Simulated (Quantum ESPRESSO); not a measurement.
# Angle-resolved view of the (211) face of fcc Al (24-atom slab), part 2 of 4

Wanted: the bands by layer, the work function or ionisation potential, and valence spectra of the (211) face of fcc Al (24-atom slab).

Quantum ESPRESSO 7.5; DFT, PBEsol, plane waves, ultrasoft GBRV pseudopotentials, scalar-relativistic.

So far: Starting point; Relaxation.

## Step 3: Self-consistent run

The self-consistent run comes first.

Input file scf.in:

```
&control
  calculation = 'scf'
  prefix = 'pes'
  outdir = './tmp'
  pseudo_dir = './pp'
  tprnfor = .true.
/
&system
  ibrav = 0
  nat = 24
  ntyp = 1
  ecutwfc = 40.0
  ecutrho = 200.0
  occupations = 'smearing'
  nbnd = 59
  smearing = 'fd'
  degauss = 0.00367
/
&electrons
  conv_thr = 1.4e-07
  mixing_beta = 0.3
  electron_maxstep = 120
  mixing_mode = 'local-TF'
/
ATOMIC_SPECIES
Al 26.9815 al_pbesol_v1.uspp.F.UPF
CELL_PARAMETERS angstrom
 2.863506460 0.000000000 0.000000000
 -5.727012930 7.014130450 0.000000000
 0.000000000 0.000000000 35.012331210
ATOMIC_POSITIONS crystal
Al 0.039921150 0.519960570 0.771050290
Al 0.876582350 0.188291180 0.747734370
Al 0.709766350 0.854883180 0.724804510
Al 0.540564140 0.520282070 0.700484740
Al 0.375854820 0.187927410 0.676873600
Al 0.207713020 0.853856510 0.653416840
Al 0.041783950 0.520891980 0.629923760
Al 0.875000000 0.187500000 0.606242690
Al 0.708333330 0.854166670 0.582633200
Al 0.541666670 0.520833330 0.559023710
Al 0.375000000 0.187500000 0.535414230
Al 0.208333330 0.854166670 0.511804740
Al 0.041666670 0.520833330 0.488195260
Al 0.875000000 0.187500000 0.464585770
Al 0.708333330 0.854166670 0.440976290
Al 0.541666670 0.520833330 0.417366800
Al 0.375000000 0.187500000 0.393757310
Al 0.208215410 0.854107710 0.370076240
Al 0.042286300 0.521143150 0.346583160
Al 0.874145180 0.187072590 0.323126410
Al 0.709436420 0.854718210 0.299515250
Al 0.540234120 0.520117060 0.275195490
Al 0.373417670 0.186708830 0.252265620
Al 0.210078440 0.855039220 0.228949720
K_POINTS automatic
16 16 1 0 0 0
```

Command:

```sh
OMP_NUM_THREADS=1 mpirun -n 4 pw.x -nk 4 -in scf.in > scf.out
```

The log of the run:

```text
[banner, memory and clock lines left out]
Program PWSCF v.7.5 starts

          URL

     Message from routine setup:
     using ibrav=0 with symmetry is DISCOURAGED, use correct ibrav instead

     G-vector sticks info

     bravais-lattice index     =            0
     lattice parameter (alat)  =       5.4112  a.u.
     unit-cell volume          =    4745.5837 (a.u.)^3
     number of atoms/cell      =           24
     number of atomic types    =            1
     number of electrons       =        72.00
     number of Kohn-Sham states=           59
     kinetic-energy cutoff     =      40.0000  Ry
     charge density cutoff     =     200.0000  Ry
     scf convergence threshold =      1.4E-07
     mixing beta               =       0.3000
     number of iterations used =            8  local-TF  mixing
     Exchange-correlation= SLA  PW   PSX  PSC
                           (   1   4  10   8   0   0   0)

     celldm(1)=   5.411243  celldm(2)=   0.000000  celldm(3)=   0.000000
     celldm(4)=   0.000000  celldm(5)=   0.000000  celldm(6)=   0.000000

     crystal axes: (cart. coord. in units of alat)
               a(1) = (   1.000000   0.000000   0.000000 )
               a(2) = (  -2.000000   2.449490   0.000000 )
               a(3) = (   0.000000   0.000000  12.227083 )

     reciprocal axes: (cart. coord. in units 2 pi/alat)
               b(1) = (  1.000000  0.816496 -0.000000 )
               b(2) = (  0.000000  0.408248  0.000000 )
               b(3) = (  0.000000 -0.000000  0.081786 )

     PseudoPot. # 1 for Al read from file:
     ./pp/al_pbesol_v1.uspp.F.UPF
     Pseudo is Ultrasoft + core correction, Zval =  3.0
     Generated by new atomic code, or converted to UPF format
     Using radial grid of  893 points,  3 beta functions with:
                l(1) =   0
                l(2) =   1
                l(3) =   2
     Q(r) pseudized with  8 coefficients,  rinner =    0.900   0.900   0.900
                                                       0.900   0.900

     atomic species   valence    mass     pseudopotential
     Al                3.00    26.98150     Al( 1.00)

      2 Sym. Ops. (no inversion) found

   Cartesian axes

     site n.     atom                  positions (alat units)
         1        Al     tau(   1) = (  -1.0000000   1.2736382   9.4276959  )
         2        Al     tau(   2) = (   0.5000000   0.4612174   9.1426102  )
         3        Al     tau(   3) = (  -1.0000000   2.0940278   8.8622449  )
         4        Al     tau(   4) = (  -0.5000000   1.2744257   8.5648851  )
         5        Al     tau(   5) = (  -0.0000000   0.4603263   8.2761897  )
         6        Al     tau(   6) = (  -1.5000000   2.0915130   7.9893819  )
         7        Al     tau(   7) = (  -1.0000000   1.2759197   7.7021301  )
         8        Al     tau(   8) = (   0.5000000   0.4592794   7.4125797  )
         9        Al     tau(   9) = (  -1.0000000   2.0922727   7.1239045  )
        10        Al     tau(  10) = (  -0.5000000   1.2757760   6.8352293  )
        11        Al     tau(  11) = (  -0.0000000   0.4592794   6.5465542  )
        12        Al     tau(  12) = (  -1.5000000   2.0922727   6.2578790  )
        13        Al     tau(  13) = (  -1.0000000   1.2757760   5.9692040  )
        14        Al     tau(  14) = (   0.5000000   0.4592794   5.6805288  )
        15        Al     tau(  15) = (  -1.0000000   2.0922727   5.3918537  )
        16        Al     tau(  16) = (  -0.5000000   1.2757760   5.1031785  )
        17        Al     tau(  17) = (  -0.0000000   0.4592794   4.8145033  )
        18        Al     tau(  18) = (  -1.5000000   2.0921283   4.5249529  )
        19        Al     tau(  19) = (  -1.0000000   1.2765349   4.2377011  )
        20        Al     tau(  20) = (   0.5000000   0.4582324   3.9508934  )
        21        Al     tau(  21) = (  -1.0000000   2.0936237   3.6621978  )
        22        Al     tau(  22) = (  -0.5000000   1.2740215   3.3648381  )
        23        Al     tau(  23) = (   0.0000000   0.4573414   3.0844727  )
        24        Al     tau(  24) = (  -1.5000000   2.0944100   2.7993872  )

     number of k points=    81  Fermi-Dirac smearing, width (Ry)=  0.0037
                       cart. coord. in units 2pi/alat
        k(    1) = (   0.0000000   0.0000000   0.0000000), wk =   0.0078125
        k(    2) = (   0.0000000   0.0255155   0.0000000), wk =   0.0156250
        k(    3) = (   0.0000000   0.0510310   0.0000000), wk =   0.0156250
        k(    4) = (   0.0000000   0.0765465   0.0000000), wk =   0.0156250
        k(    5) = (   0.0000000   0.1020621   0.0000000), wk =   0.0156250
        k(    6) = (   0.0000000   0.1275776   0.0000000), wk =   0.0156250
        k(    7) = (   0.0000000   0.1530931   0.0000000), wk =   0.0156250
        k(    8) = (   0.0000000   0.1786086   0.0000000), wk =   0.0156250
        k(    9) = (   0.0000000  -0.2041241   0.0000000), wk =   0.0078125
        k(   10) = (   0.0625000   0.0510310   0.0000000), wk =   0.0312500
        k(   11) = (   0.0625000   0.0765465   0.0000000), wk =   0.0312500
        k(   12) = (   0.0625000   0.1020621   0.0000000), wk =   0.0312500
        k(   13) = (   0.0625000   0.1275776   0.0000000), wk =   0.0312500
        k(   14) = (   0.0625000   0.1530931   0.0000000), wk =   0.0312500
        k(   15) = (   0.0625000   0.1786086   0.0000000), wk =   0.0312500
        k(   16) = (   0.0625000   0.2041241   0.0000000), wk =   0.0156250
[...]
k(   74) = (  -0.5000000  -0.3827327   0.0000000), wk =   0.0156250
        k(   75) = (  -0.5000000  -0.3572172   0.0000000), wk =   0.0156250
        k(   76) = (  -0.5000000  -0.3317017   0.0000000), wk =   0.0156250
        k(   77) = (  -0.5000000  -0.3061862   0.0000000), wk =   0.0156250
        k(   78) = (  -0.5000000  -0.2806707   0.0000000), wk =   0.0156250
        k(   79) = (  -0.5000000  -0.2551552   0.0000000), wk =   0.0156250
        k(   80) = (  -0.5000000  -0.2296396   0.0000000), wk =   0.0156250
        k(   81) = (  -0.5000000  -0.6123724   0.0000000), wk =   0.0078125

     Dense  grid:   226607 G-vectors     FFT dimensions: (  25,  80, 300)

     Smooth grid:   162083 G-vectors     FFT dimensions: (  24,  72, 270)

     Initial potential from superposition of free atoms

     starting charge      71.9435, renormalised to      72.0000

     negative rho (up, down):  4.633E-04 0.000E+00
     Starting wfcs are   96 randomized atomic wfcs

     per-process dynamical memory:   583.5 Mb

     Self-consistent Calculation

     iteration #  1     ecut=    40.00 Ry     beta= 0.30
[...]
-5.0557  -5.0369  -4.7895  -4.5936  -4.3569  -4.2780  -3.8081  -3.6816
    -3.3029  -2.9257  -2.7693  -2.2876  -1.7889  -1.6593  -1.1680  -0.6826
    -0.4580   0.1078   0.5145   0.7973   1.3237   2.1480   2.2274   2.5136
     2.7012   2.7830   3.1817   3.4820   3.5827   3.8472   3.9187   4.1194
     4.3039   4.5543   4.5787   4.8948   5.1113   5.4197   5.4929   5.7412
     6.0384   6.2428   6.4803   6.5129   6.7363   6.9018   7.0174   7.3316
     7.5716   7.7644   7.7863

          k = 0.0000 0.0510 0.0000 ( 20341 PWs)   bands (ev):

    -8.3600  -8.0907  -7.6432  -7.0400  -6.3011  -6.1192  -5.8452  -5.5065
    -5.3084  -4.8436  -4.6416  -4.4288  -4.3070  -4.0704  -3.9428  -3.3296
[...]
7.5288   7.6875   8.0867

          k = 0.0000 0.0765 0.0000 ( 20371 PWs)   bands (ev):

[...]
7.5544   7.8515   8.1133

          k = 0.0000 0.1021 0.0000 ( 20351 PWs)   bands (ev):

[...]
7.8792   8.0729   8.1045

          k = 0.0000 0.1276 0.0000 ( 20343 PWs)   bands (ev):

[...]
7.7433   8.1403   8.2880

          k = 0.0000 0.1531 0.0000 ( 20324 PWs)   bands (ev):

[...]
8.0419   8.1196   8.3257

          k = 0.0000 0.1786 0.0000 ( 20332 PWs)   bands (ev):

[...]
8.2045   8.4660   8.6357

          k = 0.0000-0.2041 0.0000 ( 20338 PWs)   bands (ev):

[...]
8.5342   8.5866   8.9865

          k = 0.0625 0.0510 0.0000 ( 20377 PWs)   bands (ev):

[...]
7.3673   7.4486   7.5469

          k = 0.0625 0.0765 0.0000 ( 20360 PWs)   bands (ev):

[...]
7.3874   7.4401   7.6602

          k = 0.0625 0.1021 0.0000 ( 20326 PWs)   bands (ev):

[...]
7.4238   7.4797   7.7214

          k = 0.0625 0.1276 0.0000 ( 20348 PWs)   bands (ev):

[...]
7.5681   7.6586   7.7727

          k = 0.0625 0.1531 0.0000 ( 20333 PWs)   bands (ev):

[...]
7.7263   7.8203   7.9186

          k = 0.0625 0.1786 0.0000 ( 20357 PWs)   bands (ev):

[...]
7.8259   7.8935   7.9607

          k = 0.0625 0.2041 0.0000 ( 20340 PWs)   bands (ev):

[...]
7.8027   7.8255   7.9030

          k = 0.0625-0.0255 0.0000 ( 20362 PWs)   bands (ev):

[...]
k = 0.0625 0.0000 0.0000 ( 20381 PWs)   bands (ev):

[...]
k = 0.1250-0.0765 0.0000 ( 20361 PWs)   bands (ev):

[...]
k = 0.1250-0.0510 0.0000 ( 20376 PWs)   bands (ev):

[...]
k = 0.1250-0.0255 0.0000 ( 20353 PWs)   bands (ev):

[...]
k = 0.1875-0.0510 0.0000 ( 20331 PWs)   bands (ev):

[...]
k = 0.1875-0.0255 0.0000 ( 20354 PWs)   bands (ev):

[...]
k = 0.4375 0.3827 0.0000 ( 20157 PWs)   bands (ev):

[...]
k = 0.4375 0.4082 0.0000 ( 20179 PWs)   bands (ev):

[...]
k = 0.4375 0.4848 0.0000 ( 20144 PWs)   bands (ev):

[...]
k = 0.4375 0.5103 0.0000 ( 20165 PWs)   bands (ev):

[...]
k = 0.4375 0.5358 0.0000 ( 20151 PWs)   bands (ev):

[...]
k = 0.4375 0.1531 0.0000 ( 20174 PWs)   bands (ev):

[...]
k = 0.4375 0.1786 0.0000 ( 20176 PWs)   bands (ev):

[...]
k = 0.4375 0.2041 0.0000 ( 20188 PWs)   bands (ev):

[...]
k =-0.5000-0.4082 0.0000 ( 20162 PWs)   bands (ev):

[...]
k =-0.5000-0.3827 0.0000 ( 20166 PWs)   bands (ev):

[...]
5.5519   5.5519   6.3450

          k =-0.5000-0.3572 0.0000 ( 20158 PWs)   bands (ev):

[...]
5.7070   5.7072   6.0791

          k =-0.5000-0.3317 0.0000 ( 20166 PWs)   bands (ev):

[...]
5.5858   5.5860   5.7706

          k =-0.5000-0.3062 0.0000 ( 20140 PWs)   bands (ev):

[...]
5.2617   5.2621   5.3583

          k =-0.5000-0.2807 0.0000 ( 20154 PWs)   bands (ev):

[...]
4.9856   4.9859   5.1342

          k =-0.5000-0.2552 0.0000 ( 20146 PWs)   bands (ev):

[...]
4.8345   4.8346   4.9653

          k =-0.5000-0.2296 0.0000 ( 20146 PWs)   bands (ev):

[...]
3.8154   3.8154   3.9646   3.9646   4.2887   4.2887   4.4419   4.4419
     4.7343   4.7343   4.9280

          k =-0.5000-0.6124 0.0000 ( 20128 PWs)   bands (ev):

    -3.2354  -3.2354  -3.2284  -3.2284  -2.9860  -2.9860  -2.9640  -2.9640
    -2.5652  -2.5652  -2.5237  -2.5237  -1.9984  -1.9984  -1.9133  -1.9132
    -1.2935  -1.2935  -1.1588  -1.1588  -0.4402  -0.4401  -0.2755  -0.2755
     0.5324   0.5324   0.7350   0.7350   1.5230   1.5230   1.8073   1.8073
     2.1995   2.1995   2.5164   2.5164   2.8478   2.8478   2.9594   2.9594
     3.0436   3.0436   3.2015   3.2015   3.3763   3.3763   3.4552   3.4553
     3.6993   3.6993   4.0441   4.0441   4.1816   4.1816   4.3385   4.3385
     4.7268   4.7271   4.9484

     the Fermi energy is     2.6131 ev

!    total energy              =    -159.73728048 Ry
     estimated scf accuracy    <       0.00000012 Ry
     smearing contrib. (-TS)   =      -0.00618491 Ry
     internal energy E=F+TS    =    -159.73109557 Ry

     The total energy is F=E-TS. E is the sum of the following terms:
     one-electron contribution =   -1793.22825386 Ry
     hartree contribution      =     918.78143179 Ry
     xc contribution           =    -101.40164466 Ry
     ewald contribution        =     816.11737116 Ry

     convergence has been achieved in  17 iterations

     negative rho (up, down):  5.950E-04 0.000E+00

     Forces acting on atoms (cartesian axes, Ry/au):

     atom    1 type  1   force =     0.00000000   -0.00270724   -0.00726800
     atom    2 type  1   force =     0.00000000    0.00149335   -0.00273653
     atom    3 type  1   force =     0.00000000    0.00253608    0.00649667
     atom    4 type  1   force =     0.00000000   -0.00075482   -0.00410096
     atom    5 type  1   force =     0.00000000    0.00044236   -0.00236845
     atom    6 type  1   force =     0.00000000   -0.00048020    0.00192135
     atom    7 type  1   force =     0.00000000   -0.00010249    0.00134744
     atom    8 type  1   force =     0.00000000   -0.00029193   -0.00013438
     atom    9 type  1   force =     0.00000000   -0.00130830   -0.00110100
     atom   10 type  1   force =     0.00000000    0.00032262   -0.00007357
     atom   11 type  1   force =     0.00000000   -0.00053215   -0.00031445
     atom   12 type  1   force =     0.00000000    0.00008529   -0.00029850
     atom   13 type  1   force =     0.00000000   -0.00008622    0.00029857
     atom   14 type  1   force =     0.00000000    0.00053205    0.00031425
     atom   15 type  1   force =     0.00000000   -0.00032157    0.00007369
     atom   16 type  1   force =     0.00000000    0.00130934    0.00110093
     atom   17 type  1   force =     0.00000000    0.00029177    0.00013466
     atom   18 type  1   force =     0.00000000    0.00010155   -0.00134745
     atom   19 type  1   force =     0.00000000    0.00047933   -0.00192150
     atom   20 type  1   force =     0.00000000   -0.00044231    0.00236844
     atom   21 type  1   force =     0.00000000    0.00075537    0.00410101
     atom   22 type  1   force =     0.00000000   -0.00253581   -0.00649657
     atom   23 type  1   force =     0.00000000   -0.00149314    0.00273632
     atom   24 type  1   force =     0.00000000    0.00270705    0.00726805

     Total force =     0.017382     Total SCF correction =     0.000513

     XML data file, charge density, pseudopotentials, collected wavefunctions

                                        0.00s GPU  (    2541 calls)
```

It took 19 min on 4 MPI ranks of Arm Neoverse V2, shared host; 77 min of CPU time.

Numbers from this step:

```yaml
free_energy: -2173.3364 eV
fermi_energy: 2.613 eV
```

## Step 4: Planar potential and vacuum level

pp.x writes the bare plus Hartree potential and average.x takes its planar mean, whose flat part in the vacuum is the vacuum level.

Input file pp.in:

```
&inputpp
  prefix = 'pes'
  outdir = './tmp'
  filplot = 'v.dat'
  plot_num = 11
/
```

Input file average.in:

```
1
v.dat
1.0
400
3
3.779
```

Command:

```sh
OMP_NUM_THREADS=1 pp.x -in pp.in > pp.out
OMP_NUM_THREADS=1 average.x < average.in > average.out
```

The log of the run:

```text
[banner, memory and clock lines left out]
Program POST-PROC v.7.5 starts

          URL

     ./tmp/pes.save/

     IMPORTANT: XC functional enforced from input :
     Exchange-correlation= PBESOL
                           (   1   4  10   8   0   0   0)
     Any further DFT definition will be discarded
     Please, verify this is what you really want

     G-vector sticks info

     negative rho (up, down):  5.950E-04 0.000E+00

     Calling punch_plot, plot_num =  11
     Writing data to file  v.dat
     Message from routine chdens:
     namelist plot not found or invalid, exiting
```

The job ended after 2.1 s (1 MPI rank).

Numbers from this step:

| Item | Value |
| --- | --- |
| work function, upper face | 4.220 eV |
| work function, lower face | 4.220 eV |

From the Fermi level. Planar mean, electrostatic potential against z:

```tsv
z (Å)	planar mean, electrostatic potential (eV)
0	4.22
2	4.22
4	4.22
6	4.07
8	-4.53
10	-6.44
12	-6.63
14	-6.60
16	-6.60
18	-6.56
20	-6.60
22	-6.56
24	-6.58
26	-6.70
28	2.51
30	4.21
32	4.22
34	4.22
```

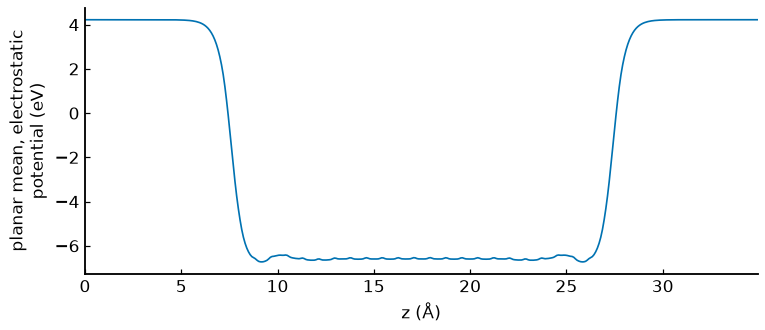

Planar mean, electrostatic potential against z.

(Part 2 of 4 ends here.)

[Logs are printed without paths, hosts, clocks, repeated set-up lines and the standing remarks that a program may print on its own settings, such as how far it seeks lower states.]

[Hosts, paths, dates, database ids (printed as entryN), source tags and the programs' standing remarks are cut or masked in the printed files.]

[Maps of the electrostatic potential energy from the unnamed code leave out the sawtooth potential of an applied field or a dipole correction, so their vacuum need not be flat; work functions include it.]
